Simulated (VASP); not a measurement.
# TiOs: cell size against the level of theory, part 2 of 3

How close do the usual functionals, with and without dispersion, come to the cell of TiOs? The start is a cell from a database of measured crystal structures.

VASP 6.6.1, plane waves and PAW; the level of theory is named at each step.

Still holding for the runs below: The k-mesh is coarse for a metal.

So far. Step 2 (Relaxation with PBEsol): It ends with forces that vanish by symmetry and a pressure of -0.07 GPa. The volume lies -1.8 % from that of the database's start, which holds the thermal and zero-point expansion of its experiment. The conventional cell has a = 3.062 Å.

### 3. Relaxation with LDA

This step: LDA; plane waves and PAW (Ti_sv, Os) (VASP 6.6.1).

LDA, the lowest rung, knows the local density alone.

INCAR reads:

```
SYSTEM = TiOs
PREC = Accurate
ENCUT = 520
EDIFF = 1E-06
NELM = 100
ISMEAR = -1
SIGMA = 0.05
LREAL = .FALSE.
ALGO = Normal
GGA = CA
NBANDS = 16
LASPH = .TRUE.
LORBIT = 11
LWAVE = .FALSE.
LCHARG = .FALSE.
KPAR = 2
IBRION = 2
NSW = 60
ISIF = 3
EDIFFG = -0.01
```

POSCAR reads:

```
TiOs
1.0
    3.0800000000      0.0000000000      0.0000000000
    0.0000000000      3.0800000000      0.0000000000
    0.0000000000      0.0000000000      3.0800000000
Ti Os
1 1
Direct
    0.5000000000      0.5000000000      0.5000000000
    0.0000000000      0.0000000000      0.0000000000
```

KPOINTS reads:

```
Automatic mesh
0
Gamma
6 6 6
0 0 0
```

PAW data sets: Ti_sv and Os (PBE family, release 64).

On the command line:

```bash
> mpirun -np 2 vasp_std
```

Log:

```text
[banner, memory and clock lines left out]
running    2 mpi-ranks, on    1 nodes
 distrk:  each k-point on    1 cores,    2 groups
 distr:  one band on    1 cores,    1 groups

 POSCAR found type information on POSCAR TiOs
 POSCAR found :  2 types and       2 ions
 [... a notice as in an earlier step ...]

 LDA part: xc-table for (Slater(with rela. corr.)+CA(PZ))
 , standard interpolation
 POSCAR, INCAR and KPOINTS ok, starting setup
 FFT: planning ... GRIDC
 FFT: planning ... GRID_SOFT
 FFT: planning ... GRID
 WAVECAR not read
 entering main loop
       N       E                     dE             d eps       ncg     rms          rms(c)
DAV:   1     0.171227655378E+03    0.17123E+03   -0.10573E+04   656   0.142E+03
DAV:   2    -0.103025510661E+02   -0.18153E+03   -0.17622E+03   720   0.410E+02
DAV:   3    -0.244938259597E+02   -0.14191E+02   -0.14014E+02  1024   0.102E+02
DAV:   4    -0.250252056862E+02   -0.53138E+00   -0.53092E+00   744   0.157E+01
DAV:   5    -0.250451393137E+02   -0.19934E-01   -0.19933E-01   880   0.242E+00    0.172E+01
DAV:   6    -0.233932768525E+02    0.16519E+01   -0.91994E+00   728   0.332E+01    0.101E+01
DAV:   7    -0.229986731999E+02    0.39460E+00   -0.53951E+00   896   0.188E+01    0.427E+00
DAV:   8    -0.227425857569E+02    0.25609E+00   -0.11841E+00   744   0.108E+01    0.121E+00
DAV:   9    -0.227414770875E+02    0.11087E-02   -0.59144E-02   744   0.308E+00    0.376E-01
DAV:  10    -0.227421230853E+02   -0.64600E-03   -0.27902E-03   896   0.487E-01    0.185E-01
DAV:  11    -0.227421975185E+02   -0.74433E-04   -0.55314E-04   760   0.216E-01    0.407E-02
DAV:  12    -0.227421763303E+02    0.21188E-04   -0.67066E-05   800   0.642E-02    0.133E-02
DAV:  13    -0.227421764252E+02   -0.94841E-07   -0.65014E-06   624   0.242E-02
   1 F= -.22742176E+02 E0= -.22740129E+02  d E =-.227422E+02
 curvature:   0.00 expect dE= 0.000E+00 dE for cont linesearch  0.000E+00
 trial: gam= 0.00000 g(F)=  0.000E+00 g(S)=  0.193E+00 ort = 0.000E+00 (trialstep = 0.100E+01)
 search vector abs. value=  0.193E+00
 bond charge predicted
       N       E                     dE             d eps       ncg     rms          rms(c)
DAV:   1    -0.250928398928E+02   -0.23507E+01   -0.65433E+01   664   0.986E+01    0.167E+01
DAV:   2    -0.229465827638E+02    0.21463E+01   -0.83515E+00   768   0.387E+01    0.669E+00
DAV:   3    -0.226765842646E+02    0.27000E+00   -0.39904E+00   832   0.151E+01    0.406E+00
DAV:   4    -0.224880599854E+02    0.18852E+00   -0.12615E+00   792   0.119E+01    0.163E+00
DAV:   5    -0.225319572581E+02   -0.43897E-01   -0.11630E-01   784   0.283E+00    0.602E-01
DAV:   6    -0.225497784450E+02   -0.17821E-01   -0.26433E-02   936   0.766E-01    0.544E-01
DAV:   7    -0.225681181753E+02   -0.18340E-01   -0.31751E-02   912   0.125E+00    0.275E-01
DAV:   8    -0.225688931764E+02   -0.77500E-03   -0.67324E-03   912   0.479E-01    0.139E-01
DAV:   9    -0.225693339497E+02   -0.44077E-03   -0.57949E-04   840   0.169E-01    0.797E-02
DAV:  10    -0.225694935676E+02   -0.15962E-03   -0.39714E-04  1016   0.100E-01    0.391E-02
DAV:  11    -0.225694983114E+02   -0.47438E-05   -0.27720E-05   688   0.516E-02    0.111E-02
DAV:  12    -0.225694979765E+02    0.33494E-06   -0.11168E-06   488   0.103E-02
   2 F= -.22569498E+02 E0= -.22565805E+02  d E =0.172678E+00
[...]
3 F= -.22770165E+02 E0= -.22767987E+02  d E =-.279884E-01
 curvature:  -0.13 expect dE=-0.321E-04 dE for cont linesearch -0.321E-04
 ZBRENT: interpolating
 opt :   0.2839  next Energy=   -22.770196 (dE=-0.280E-01)
 bond charge predicted
       N       E                     dE             d eps       ncg     rms          rms(c)
DAV:   1    -0.227704071114E+02   -0.24179E-03   -0.51515E-03   656   0.904E-01    0.147E-01
DAV:   2    -0.227702564656E+02    0.15065E-03   -0.11561E-03   784   0.409E-01    0.672E-02
DAV:   3    -0.227702097197E+02    0.46746E-04   -0.52161E-04   856   0.175E-01    0.367E-02
DAV:   4    -0.227701937570E+02    0.15963E-04   -0.12526E-04   784   0.111E-01    0.124E-02
DAV:   5    -0.227701971606E+02   -0.34036E-05   -0.98630E-06   760   0.272E-02    0.630E-03
DAV:   6    -0.227701989098E+02   -0.17492E-05   -0.27618E-06   784   0.674E-03    0.579E-03
DAV:   7    -0.227701999058E+02   -0.99593E-06   -0.62839E-07   352   0.641E-03
   4 F= -.22770200E+02 E0= -.22768013E+02  d E =-.280235E-01
 curvature:  -0.12 expect dE=-0.171E-05 dE for cont linesearch -0.171E-05
 trial: gam=-0.00843 g(F)=  0.164E-66 g(S)=  0.139E-04 ort = 0.164E-02 (trialstep = 0.857E+00)
 search vector abs. value=  0.111E-08
 reached required accuracy - stopping structural energy minimisation
```

Wall time 37 s (2 MPI ranks of AMD EPYC 7R43, shared host); peak memory 0.21 GiB.

OUTCAR, selected parts (step 3):

```text
The static configuration has the point symmetry O_h .

 Found     20 irreducible k-points:

   NELECT =      20.0000    total number of electrons

 E-fermi :   9.7078

 k-point     1 :       0.0000    0.0000    0.0000
  band No.  band energies     occupation
    ...
      6       3.9966      2.00000
      7       3.9966      2.00000
      8       8.1516      2.00000
      9       8.1516      2.00000
     10       8.1516      2.00000
     11      11.4385      0.00000
     12      11.4385      0.00000
     13      13.4026      0.00000
     14      13.4026      0.00000
     15      13.4027      0.00000
    ...

 k-point     2 :       0.1667    0.0000    0.0000
  band No.  band energies     occupation
    ...
      6       4.2896      2.00000
      7       4.4723      2.00000
      8       8.0511      2.00000
      9       8.0511      2.00000
     10       8.3822      2.00000
     11      10.8274      0.00000
     12      11.6520      0.00000
     13      12.2981      0.00000
     14      12.2981      0.00000
     15      13.0304      0.00000
    ...

  Total       -0.0138798     -0.0138798     -0.0138798      0.0000000      0.0000000      0.0000000
  in kB       -0.7872218     -0.7872218     -0.7872218      0.0000000      0.0000000      0.0000000
  external PRESSURE =      -0.7872218 kB  Pullay stress =       0.0000000 kB

  energy-cutoff  :      520.00
  volume of cell :       28.25
      direct lattice vectors                 reciprocal lattice vectors
     3.045549963  0.000000000  0.000000000     0.328347921 -0.000000000  0.000000000
     0.000000000  3.045549963  0.000000000    -0.000000000  0.328347921 -0.000000000
    -0.000000000  0.000000000  3.045549963    -0.000000000 -0.000000000  0.328347921

 POSITION                                       TOTAL-FORCE (eV/Angst)
 -----------------------------------------------------------------------------------
      1.52277      1.52277      1.52277        -0.000000      0.000000      0.000000
      0.00000      0.00000      0.00000         0.000000      0.000000      0.000000
 -----------------------------------------------------------------------------------
    total drift:                                0.000000      0.000000     -0.000000

  FREE ENERGIE OF THE ION-ELECTRON SYSTEM (eV)
  ---------------------------------------------------
  free  energy   TOTEN  =       -22.7701999058 eV

  energy  without entropy=      -22.7658256108  energy(sigma->0) =      -22.76801276

 total charge
# of ion       s       p       d       tot
------------------------------------------
    1        2.258   6.250   1.966  10.474
    2        0.687   0.635   6.128   7.450
--------------------------------------------------
tot          2.945   6.884   8.094  17.923

[... 8 parts as in an earlier step ...]

[... 5 further parts left out ...]
```

CONTCAR:

```
TiOs
   1.00000000000000
     3.0455499630947775    0.0000000000000000    0.0000000000000000
     0.0000000000000000    3.0455499630947775    0.0000000000000000
    -0.0000000000000000    0.0000000000000000    3.0455499630947775
  Ti              Os
     1     1
Direct
     0.5000000000000000    0.5000000000000000    0.5000000000000000
     0.0000000000000000    0.0000000000000000    0.0000000000000000
```

The PAW data sets were made with PBE, though LDA sets exist; this is a small mismatch.

Step by step:

| step | energy less that of the first step (eV) | largest force (eV/Å) | pressure (GPa) | volume (Å³) |
| --- | --- | --- | --- | --- |
| 1 | 0.0000 | 0.0000 | -8.96 | 29.22 |
| 2 | 0.1727 | 0.0000 | 29.49 | 25.90 |
| 3 | -0.0280 | 0.0000 | -0.33 | 28.28 |
| 4 | -0.0280 | 0.0000 | -0.08 | 28.25 |

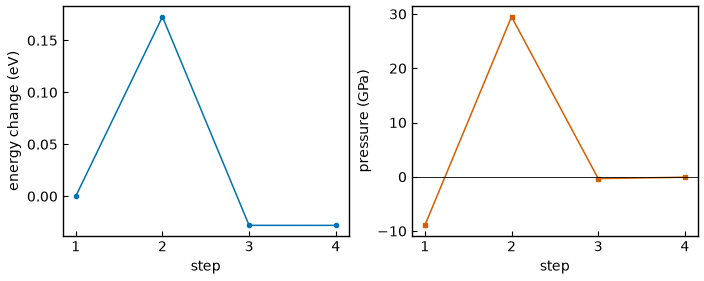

Energy and pressure along the relaxation.

| conventional cell, symmetrised | before | after | change |
| --- | --- | --- | --- |
| a (Å) | 3.080 | 3.046 | -1.1 % |
| b (Å) | 3.080 | 3.046 | -1.1 % |
| c (Å) | 3.080 | 3.046 | -1.1 % |
| volume (Å³/atom) | 14.61 | 14.12 | -3.3 % |

The relaxed structure:

```xyz
2
Lattice="3.0455 0.0000 0.0000 0.0000 3.0455 0.0000 0.0000 0.0000 3.0455" Properties=species:S:1:pos:R:3 pbc="T T T"
Ti    1.5228    1.5228    1.5228
Os    0.0000    0.0000    0.0000
```

This step gave:

```
free energy (TOTEN)             : -22.77 eV
energy at zero smearing         : -22.77 eV
Fermi energy                    : 9.708 eV
pressure                        : -0.07872 GPa
SCF cycles over all ionic steps : 47
```

It ends at 14.12 Å³/atom, -3.3 % from the start, with -0.08 GPa left. The conventional cell has a = 3.046 Å.

### 4. Relaxation with PBE

This step: PBE; plane waves and PAW (Ti_sv, Os) (VASP 6.6.1).

PBE, the usual starting point, adds the gradient of the density.

Changes to INCAR since step 3:

```diff
@@ -9,3 +9,3 @@
 ALGO = Normal
-GGA = CA
+GGA = PE
 NBANDS = 16
```

POSCAR is that of step 3.

KPOINTS is that of step 3.

On the command line:

```bash
> mpirun -np 2 vasp_std
```

Log:

```text
[banner, memory and clock lines left out]
running    2 mpi-ranks, on    1 nodes
[...]
LDA part: xc-table for (Slater+PW92), standard interpolation
 POSCAR, INCAR and KPOINTS ok, starting setup
[...]
entering main loop
       N       E                     dE             d eps       ncg     rms          rms(c)
DAV:   1     0.174416530953E+03    0.17442E+03   -0.10602E+04   656   0.142E+03
DAV:   2    -0.748727592037E+01   -0.18190E+03   -0.17656E+03   720   0.411E+02
DAV:   3    -0.219262297446E+02   -0.14439E+02   -0.14264E+02  1024   0.103E+02
DAV:   4    -0.224903181731E+02   -0.56409E+00   -0.56361E+00   736   0.162E+01
[...]
DAV:  11    -0.205038489717E+02   -0.12427E-03   -0.44932E-04   736   0.208E-01    0.444E-02
DAV:  12    -0.205038146305E+02    0.34341E-04   -0.66409E-05   864   0.774E-02    0.124E-02
DAV:  13    -0.205038154490E+02   -0.81855E-06   -0.81313E-06   664   0.280E-02
   1 F= -.20503815E+02 E0= -.20501778E+02  d E =-.205038E+02
[...]
DAV:  10    -0.204871335716E+02   -0.14340E-04   -0.41171E-05   912   0.434E-02    0.860E-03
DAV:  11    -0.204871344867E+02   -0.91513E-06   -0.65271E-06   728   0.153E-02
   2 F= -.20487134E+02 E0= -.20485292E+02  d E =0.166810E-01
 trial-energy change:    0.016681  1 .order    0.016185   -0.026477    0.058848
 step:   0.3030(harm=  0.3103)  dis= 0.00000  next Energy=   -20.507812 (dE=-0.400E-02)
[...]
N       E                     dE             d eps       ncg     rms          rms(c)
DAV:   1    -0.206780569271E+02   -0.19092E+00   -0.42222E+00   656   0.250E+01    0.394E+00
DAV:   2    -0.205531524538E+02    0.12490E+00   -0.86622E-01   792   0.109E+01    0.183E+00
DAV:   3    -0.205195351003E+02    0.33617E-01   -0.45514E-01   856   0.500E+00    0.115E+00
DAV:   4    -0.205024932254E+02    0.17042E-01   -0.11115E-01   752   0.327E+00    0.338E-01
[...]
DAV:   9    -0.205077873518E+02   -0.73302E-05   -0.65310E-05   688   0.460E-02    0.179E-02
DAV:  10    -0.205077963357E+02   -0.89839E-05   -0.21955E-05   928   0.309E-02    0.526E-03
DAV:  11    -0.205077963469E+02   -0.11173E-07   -0.17145E-06   480   0.103E-02
   3 F= -.20507796E+02 E0= -.20505778E+02  d E =-.398090E-02
[...]
reached required accuracy - stopping structural energy minimisation
```

Elapsed: 30 s, on 2 MPI ranks; peak memory 0.22 GiB.

OUTCAR, selected parts (step 4):

```text
  Total       -0.0082174     -0.0082174     -0.0082174      0.0000000      0.0000000      0.0000000
  in kB       -0.4446783     -0.4446783     -0.4446783      0.0000000      0.0000000      0.0000000
  external PRESSURE =      -0.4446783 kB  Pullay stress =       0.0000000 kB

 POSITION                                       TOTAL-FORCE (eV/Angst)
 -----------------------------------------------------------------------------------
      1.54681      1.54681      1.54681        -0.000000      0.000000      0.000000
      0.00000      0.00000      0.00000         0.000000     -0.000000      0.000000
 -----------------------------------------------------------------------------------
    total drift:                                0.000000      0.000000     -0.000000

  FREE ENERGIE OF THE ION-ELECTRON SYSTEM (eV)
  ---------------------------------------------------
  free  energy   TOTEN  =       -20.5077963469 eV

  energy  without entropy=      -20.5037593093  energy(sigma->0) =      -20.50577783

[... 2 parts as in an earlier step ...]

[... 2 further parts left out ...]
[key lines of the parts left out:]
E-fermi :   9.3179
```

Relaxation path:

| step | energy less that of the first step (eV) | largest force (eV/Å) | pressure (GPa) | volume (Å³) |
| --- | --- | --- | --- | --- |
| 1 | 0.0000 | 0.0000 | 3.32 | 29.22 |
| 2 | 0.0167 | 0.0000 | -7.06 | 30.52 |
| 3 | -0.0040 | 0.0000 | -0.04 | 29.61 |

| conventional cell, symmetrised | before | after | change |
| --- | --- | --- | --- |
| a (Å) | 3.080 | 3.094 | +0.4 % |
| b (Å) | 3.080 | 3.094 | +0.4 % |
| c (Å) | 3.080 | 3.094 | +0.4 % |
| volume (Å³/atom) | 14.61 | 14.80 | +1.3 % |

The relaxed structure:

```
Ti Os
1.0
     3.09361    0.00000    0.00000
     0.00000    3.09361    0.00000
     0.00000    0.00000    3.09361
Ti Os
1 1
Cartesian
  1.5468 1.5468 1.5468
  0.0000 0.0000 0.0000
```

It ends at 14.80 Å³/atom, +1.3 % from the start, with -0.04 GPa left. The conventional cell has a = 3.094 Å.

### 5. Relaxation with r2SCAN

This step: r2SCAN; plane waves and PAW (Ti_sv, Os) (VASP 6.6.1).

r2SCAN adds the kinetic-energy density, costs more than a GGA and is run with LASPH.

Changes to INCAR since step 4:

```diff
@@ -9,5 +9,5 @@
 ALGO = Normal
-GGA = PE
+METAGGA = R2SCAN
+LASPH = .TRUE.
 NBANDS = 16
-LASPH = .TRUE.
 LORBIT = 11
```

POSCAR is that of step 4.

KPOINTS is that of step 4.

On the command line:

```bash
> mpirun -np 2 vasp_std
```

Log:

```text
[banner, memory and clock lines left out]
running    2 mpi-ranks, on    1 nodes
[...]
[... a notice as in an earlier step ...]

 LDA part: xc-table for (None), standard interpolation
 POSCAR, INCAR and KPOINTS ok, starting setup
[...]
entering main loop
       N       E                     dE             d eps       ncg     rms          rms(c)
DAV:   1     0.132812486798E+03    0.13281E+03   -0.10920E+04   656   0.147E+03
DAV:   2    -0.571780576672E+02   -0.18999E+03   -0.18443E+03   720   0.427E+02
DAV:   3    -0.730604951633E+02   -0.15882E+02   -0.15692E+02  1056   0.108E+02
DAV:   4    -0.737016256589E+02   -0.64113E+00   -0.64031E+00   728   0.177E+01
[...]
DAV:  14    -0.676127711496E+02   -0.10485E-05   -0.33972E-06   640   0.195E-02    0.507E-03
DAV:  15    -0.676127723160E+02   -0.11664E-05   -0.36937E-07   344   0.691E-03    0.487E-04
DAV:  16    -0.676127723053E+02    0.10649E-07   -0.44355E-08   328   0.266E-03
   1 F= -.67612772E+02 E0= -.67611609E+02  d E =-.676128E+02
[...]
DAV:   9    -0.676103245556E+02   -0.25604E-05   -0.10053E-05   808   0.256E-02    0.481E-03
DAV:  10    -0.676103244958E+02    0.59730E-07   -0.67987E-07   432   0.731E-03
   2 F= -.67610324E+02 E0= -.67609217E+02  d E =0.244781E-02
 trial-energy change:    0.002448  1 .order    0.002355   -0.003108    0.007819
 step:   0.2743(harm=  0.2845)  dis= 0.00000  next Energy=   -67.613197 (dE=-0.424E-03)
[...]
N       E                     dE             d eps       ncg     rms          rms(c)
DAV:   1    -0.676323936894E+02   -0.22069E-01   -0.52007E-01   648   0.935E+00    0.135E+00
DAV:   2    -0.676178298348E+02    0.14564E-01   -0.97033E-02   768   0.390E+00    0.584E-01
DAV:   3    -0.676138969748E+02    0.39329E-02   -0.39931E-02   832   0.146E+00    0.349E-01
DAV:   4    -0.676126994632E+02    0.11975E-02   -0.12863E-02   816   0.106E+00    0.121E-01
[...]
DAV:   8    -0.676131883256E+02   -0.82233E-05   -0.17655E-05   808   0.422E-02    0.105E-02
DAV:   9    -0.676131922397E+02   -0.39141E-05   -0.73776E-06   912   0.209E-02    0.357E-03
DAV:  10    -0.676131923615E+02   -0.12178E-06   -0.24455E-07   320   0.583E-03
   3 F= -.67613192E+02 E0= -.67612049E+02  d E =-.420056E-03
[...]
reached required accuracy - stopping structural energy minimisation
```

Wall time 2.1 min (2 MPI ranks); peak memory 0.24 GiB; 3.8 min of CPU time.

(Continued in part 3 of 3.)

[Lines on the potential files, build, host, timing and source positions are cut from VASP's logs without a mark.]

[Logs are printed without paths, hosts, clocks, repeated set-up lines and the standing remarks that a program may print on its own settings, such as how far it seeks lower states.]

[Hosts, paths, dates, database ids (printed as entryN), source tags and the programs' standing remarks are cut or masked in the printed files.]

[A measured line is paired with the nearest computed mode of its activity, which favours agreement.]

[In band tables of VASP the shares of atoms and orbitals are scaled to a sum of 1 inside the atoms' spheres.]
